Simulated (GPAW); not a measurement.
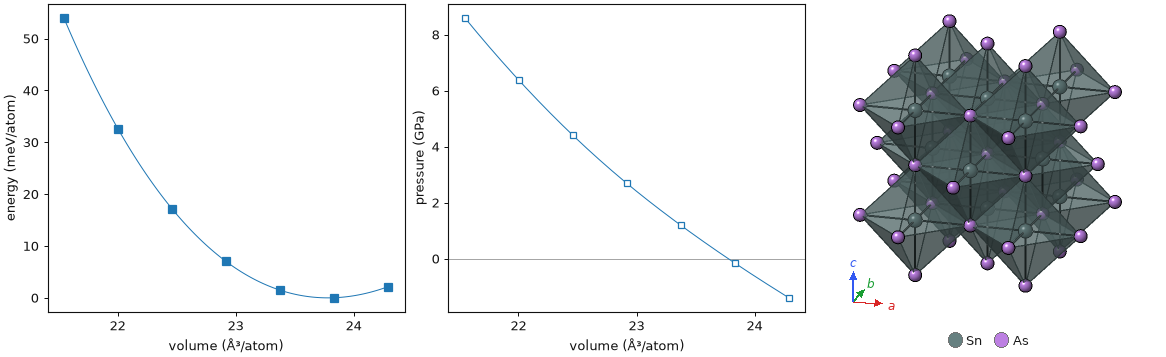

The picture above shows the energy and pressure against volume for SnAs, space group Fm-3m (No. 225). The conventional cell is drawn beside the plot.

Starting cell:
```
CELL_PARAMETERS angstrom
0.00000 2.84050 2.84050
2.84050 0.00000 2.84050
2.84050 2.84050 0.00000
ATOMIC_POSITIONS crystal
Sn 0.00000 0.00000 0.00000
As 0.50000 0.50000 0.50000
```

Method: PAW DFT in plane waves, on a grid or in atomic orbitals, no spin polarisation; energies at scaled volumes of the given cell, shape and fractions fixed, counted from the fit's minimum, third-order Birch-Murnaghan fit (GPAW 26.7.0). Level: r2SCAN.

| setting | value |
| --- | --- |
| k mesh | 7×7×7 |
| occupations | Fermi–Dirac |
| smearing width | 0.05 eV |
| potentials | GPAW PAW data sets (gpaw data 1.2.1) |
| wave cutoff | 600 eV |
| program settings | basis pw |

Q: What equilibrium volume and bulk modulus follow from the curve?

A: A third-order Birch–Murnaghan fit gives V0 = 23.78 Å³/atom, B0 = 66.2 GPa and B′ = 5.6.

Q: Read off the course of the pressure.

A: It falls from 8.61 GPa at volume 21.54 Å³/atom to −1.40 GPa at 24.29 Å³/atom, and changes sign near 23.78 Å³/atom.

Limits of the calculation: the fit and the printed pressures don't fully agree, or the minimum lies near the end of the range.

The computed values:

| volume (Å³/atom) | energy (meV/atom) | pressure (GPa) |
| --- | --- | --- |
| 21.54 | 54.07 | 8.61 |
| 22.00 | 32.63 | 6.38 |
| 22.46 | 17.22 | 4.41 |
| 22.92 | 7.05 | 2.69 |
| 23.38 | 1.50 | 1.19 |
| 23.84 | −0.02 | −0.16 |
| 24.29 | 2.18 | −1.40 |

Time and hardware: the r2SCAN equation of state behind this (2 atoms in its input) needed 6.9 min of wall time on one thread of Arm Neoverse V1. The host was shared, so the time is rough.
